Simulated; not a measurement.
# Single-point calculation, with input and output: C$_{6}$H$_{7}$Al

System: C$_{6}$H$_{7}$Al.
Method: RKS RPBE/cc-pVTZ-DK.

Some settings of this run were made unusual or wrong on purpose. The geometry comes from this level: PBE0-D4/def2-TZVP. Figures and captions count atoms from 1; the log counts them from 0 in places.

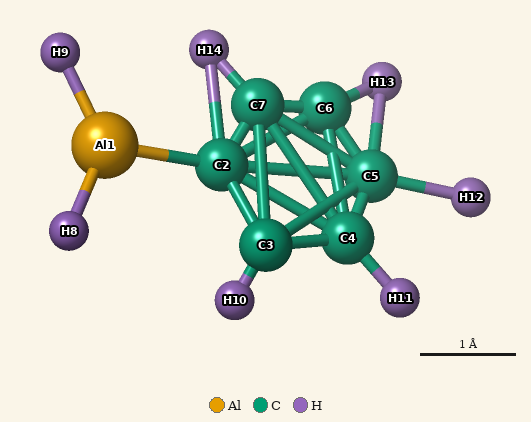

*The input geometry (ball-and-stick view, seen at a tilt; atoms are numbered from 1 in the order of the input). Sticks mark near contacts.*

Bond lengths as drawn: Al–C 1.35 Å, Al–H 1.10 to 1.13 Å, C–C 0.79 to 1.71 Å and C–H 0.67 to 1.33 Å.

### Input file
```yaml
crystal:
  periodic: [false, false, false]
  atoms:
    - {symbol: Al, position_ang: [-0.075120, -1.082457, 1.386255]}
    - {symbol: C, position_ang: [-0.122759, -0.268900, 0.305369]}
    - {symbol: C, position_ang: [0.665262, -0.582533, -0.396618]}
    - {symbol: C, position_ang: [0.419311, 0.161431, -1.063399]}
    - {symbol: C, position_ang: [-0.049524, 0.848378, -0.916730]}
    - {symbol: C, position_ang: [-0.468422, 1.005652, -0.160050]}
    - {symbol: C, position_ang: [-0.382965, 0.476040, 0.418282]}
    - {symbol: H, position_ang: [0.484594, -2.047074, 1.175753]}
    - {symbol: H, position_ang: [-0.559581, -0.729231, 2.305892]}
    - {symbol: H, position_ang: [0.618375, -1.210738, -0.622458]}
    - {symbol: H, position_ang: [0.771341, 0.118302, -1.823420]}
    - {symbol: H, position_ang: [0.156693, 1.474704, -1.784179]}
    - {symbol: H, position_ang: [-0.830823, 1.702909, -0.523665]}
    - {symbol: H, position_ang: [-0.858412, 0.534249, 1.065971]}
basis:
  gaussian: {orbitals: cc-pVTZ-DK}
hamiltonian: {xc: {name: RPBE}}
accuracy: high
output: {forces: true}
```

Hardware: 4 threads of Intel Xeon, 15 GiB of memory available, shared host.

Run as:
```bash
dft run in.yaml --threads 4 --pin off --events-out ev --progress --plain --max-ram 11315MiB
```

### What the program printed
```
Functional definition: RPBE
  name "RPBE"
  cite "Hammer, Hansen & Nørskov, Phys. Rev. B 59, 7413 (1999) doi:10.1103/PhysRevB.59.7413"
  cite "Perdew, Burke & Ernzerhof, Phys. Rev. Lett. 77, 3865 (1996) doi:10.1103/PhysRevLett.77.3865"
  parameter kappa = 0.804
  parameter beta = 0.06672455060314922
  exchange = rpbe_x(kappa = kappa, mu = beta*pi^2/3)
  correlation = pbe_c(beta = beta)
5030 factors; integrals over basis functions are off by at most 3.5e-9 eV
mean field evaluation 1: about -12626.2858 eV, gradient 2.9e2 eV
mean field evaluation 2: about -10307.8096 eV, gradient 6.9e2 eV
mean field evaluation 4: about -12380.8990 eV, gradient 3.9e2 eV
mean field evaluation 8: about -12794.8705 eV, gradient 6.9e0 eV
mean field evaluation 16: about -12794.9635 eV, gradient 3.0e-3 eV
mean field evaluation 32: about -12793.8788 eV, gradient 4.9e0 eV
mean field -12794.96354818 eV, -470.2062376577 hartree, gradient 4.3e-8 eV, S^2 0.000000; 1 other end points of the search recorded, 0 dependent functions left out
the calculation of the forces begins
reference -12794.96355212 eV, -470.2062378028 hartree; 28, 28 occupied and 284, 284 virtual orbitals, 5030 factors
Total energy: -12794.96355212 eV, -470.2062378028 hartree
Relativity: scalar
Atom 0 at    -0.075120    -1.082457     1.386255 Å, force     1.630222   -15.115090    14.399116 eV/Å
Atom 1 at    -0.122759    -0.268900     0.305369 Å, force    35.914292  -141.475917   -17.550146 eV/Å
Atom 2 at     0.665262    -0.582533    -0.396618 Å, force    29.322894     6.208306    26.376263 eV/Å
Atom 3 at     0.419311     0.161431    -1.063399 Å, force    66.536613   -73.365914   -49.986744 eV/Å
Atom 4 at    -0.049524     0.848378    -0.916730 Å, force   -16.681314    89.749130   -81.690215 eV/Å
Atom 5 at    -0.468422     1.005652    -0.160050 Å, force   -65.868654   135.964274   -34.178672 eV/Å
Atom 6 at    -0.382965     0.476040     0.418282 Å, force   -33.436383    39.218806   143.567610 eV/Å
Atom 7 at     0.484594    -2.047074     1.175753 Å, force     8.384628   -14.615654    -1.840568 eV/Å
Atom 8 at    -0.559581    -0.729231     2.305892 Å, force    -8.284241     6.069044    16.749540 eV/Å
Atom 9 at     0.618375    -1.210738    -0.622458 Å, force     0.295195   -53.384593   -17.477960 eV/Å
Atom 10 at     0.771341     0.118302    -1.823420 Å, force     8.789951    -2.333461   -17.031487 eV/Å
Atom 11 at     0.156693     1.474704    -1.784179 Å, force    -2.303015     3.752984    -1.674764 eV/Å
Atom 12 at    -0.830823     1.702909    -0.523665 Å, force    -9.658574    14.410817    -0.343185 eV/Å
Atom 13 at    -0.858412     0.534249     1.065971 Å, force   -14.641614     4.917268    20.681213 eV/Å
Dipole moment:     0.050479     0.197827    -0.105772 e Å
```

### Outcome

- outcome: converged
- total energy: −12794.9636 eV
- SCF solution under orbital rotations: stable
- largest force (length of the vector): 154.897 eV/Å
- dipole moment: 1.10 D
- wall time: 22 s (CPU time 79 s)
- peak memory: 3 GiB

### What went wrong

The input was spoiled on purpose: squeeze. The run converged all the same; its numbers are those of the faulty input and shouldn't be used.
